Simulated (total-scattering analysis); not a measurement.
# Amorphous ZnSe: structure factor

The sample is amorphous ZnSe at 300 K, 800 atoms in a periodic box. The method: classical molecular dynamics, Stillinger-Weber II-VI potential (Zhou et al., Phys. Rev. B 88, 085309 (2013)). The density is 4.91 g/cm³. All curves are averages over 8.4 ps. How it was made: 800 atoms placed at random at 5.1 g/cm³, melted at 2600 K for 8 ps, cooled at 50 K/ps. So fast a quench leaves no time for crystals.

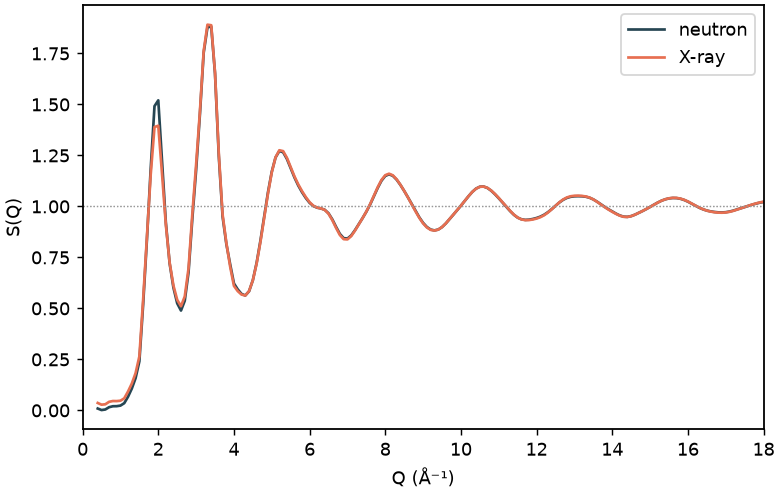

The X-ray curve is highest at Q = 3.35 Å⁻¹ (S ≈ 1.9), the neutron curve at 3.35 Å⁻¹ (S ≈ 1.9). The two differ because they weigh the pairs of atoms differently: Zn–Zn counts for 22 % with X-rays (at Q = 0, by the numbers of electrons) and 17 % with neutrons, Se–Se for 28 % and 34 %. The first clear peak of the X-ray curve, at 1.95 Å⁻¹, stands for a repeat length of 2π/Q = 3.22 Å. Beyond 6 Å⁻¹ the maxima of the X-ray curve follow one another every 2.52 Å⁻¹ or so. Such a ripple comes from one sharp distance of about 2π/2.52 = 2.5 Å: the nearest Zn–Se pairs, 2.50 Å apart.

```
 pair  share for X-rays at Q = 0 (%)  share for neutrons (%)
Zn–Se                           49.8                    48.6
Se–Se                           28.2                    34.1
Zn–Zn                           22.0                    17.3
```

Unless a measurement is named, the values are calculated.

Cost of the run (LAMMPS, dynamics of 91773 steps in all, ZnSe, 800 atoms): 1.7 min of wall time on 1 thread of Intel Xeon 6975P-C (Granite Rapids), shared host.
